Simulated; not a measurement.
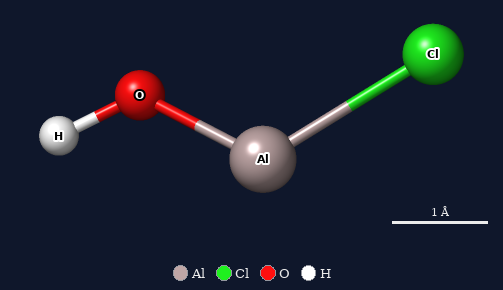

The structure (ball-and-stick view, seen at a tilt). Sticks mark near contacts. Bond lengths as drawn: Al–Cl 2.11 Å, Al–O 1.69 Å and H–O 0.96 Å.

# Single-point calculation, with input and output: AlHClO

- system: AlHClO, multiplicity 2
- method: UKS B97M-V/def2-TZVPP

The geometry comes from this level: PBE0-D4/def2-TZVP.

The input:
```yaml
crystal:
  periodic: [false, false, false]
  atoms:
    - {symbol: Al, position_ang: [-1.282877, 0.328088, 1.307124]}
    - {symbol: Cl, position_ang: [-2.219466, 1.416156, -0.233031]}
    - {symbol: O, position_ang: [-0.083892, 1.130685, 2.196035]}
    - {symbol: H, position_ang: [0.396284, 0.722006, 2.915494]}
basis:
  gaussian: {orbitals: def2-TZVPP}
magnetization: {spin_polarized: true, initial_magnetization: 1}
hamiltonian: {xc: {name: B97M-V}}
```

Run on 4 CPU threads, shared host.

Run as:
```bash
dft run in.yaml --threads 4 --pin off --events-out ev --progress --plain --max-ram 66560MiB --backend cpu
```

The program's output:
```
Functional definition: B97M-V
  name "B97M-V"
  cite "Mardirossian & Head-Gordon, J. Chem. Phys. 142, 074111 (2015) doi:10.1063/1.4907719"
  cite "Becke, J. Chem. Phys. 107, 8554 (1997) doi:10.1063/1.475007"
  cite "Vydrov & Van Voorhis, J. Chem. Phys. 133, 244103 (2010) doi:10.1063/1.3521275"
  # Of w^i u^j: cxij and so on, Table III.
  parameter cx00 = 1.000
  parameter cx01 = 1.308
  parameter cx02 = 1.901
  parameter cx10 = 0.416
  parameter cx11 = 3.070
  parameter css00 = 1.000
  parameter css02 = -1.855
  parameter css10 = -5.668
  parameter css32 = -20.497
  parameter css42 = -20.364
  parameter cos00 = 1.000
  parameter cos01 = 1.573
  parameter cos03 = -6.298
  parameter cos10 = 2.535
  parameter cos32 = -6.427
  parameter b = 6.0
  parameter c = 0.01
  gx(w, u) = cx00 + cx01*u + cx02*u^2 + (cx10 + cx11*u)*w
  gss(w, u) = css00 + css02*u^2 + css10*w + (css32*w^3 + css42*w^4)*u^2
  gos(w, u) = cos00 + cos01*u + cos03*u^3 + cos10*w + cos32*w^3*u^2
  exchange = spin_sum(e_x_unif_s*gx(b97_w, b97_u_x))
  correlation = spin_sum(e_c_pw_mod_same_spin*gss(b97_w, b97_u_same))
      + integral(e_c_pw_mod_opposite_spin*gos(b97_w_opposite, b97_u_opposite)) + vv10(b, c)
773 factors; their error is unknown
mean field evaluation 1: about -21174.0420 eV, gradient 4.5e1 eV
mean field evaluation 2: about -21090.7156 eV, gradient 1.2e2 eV
mean field evaluation 4: about -21180.8684 eV, gradient 8.5e0 eV
mean field evaluation 8: about -21181.2068 eV, gradient 1.2e-1 eV
mean field evaluation 16: about -21181.1949 eV, gradient 2.2e-4 eV
mean field -21181.19493394 eV, -778.3945566928 hartree, gradient 6.5e-5 eV, S^2 0.751609; 0 other end points of the search recorded, 0 dependent functions left out
reference -21181.19498358 eV, -778.3945585170 hartree; 20, 19 occupied and 109, 110 virtual orbitals, 773 factors
Total energy: -21181.19498358 eV, -778.3945585170 hartree
```

Summary:

| quantity | value |
| --- | --- |
| outcome | converged |
| total energy | −21181.1950 eV |
| ⟨S²⟩ | 0.752 |
| SCF solution under orbital rotations | stable |
| wall time | 2.3 s (CPU time 8.4 s) |
| peak memory | 0.69 GiB |

Hardware: 4 threads of AMD EPYC 7R13. The machine was shared, and the program was a development build.
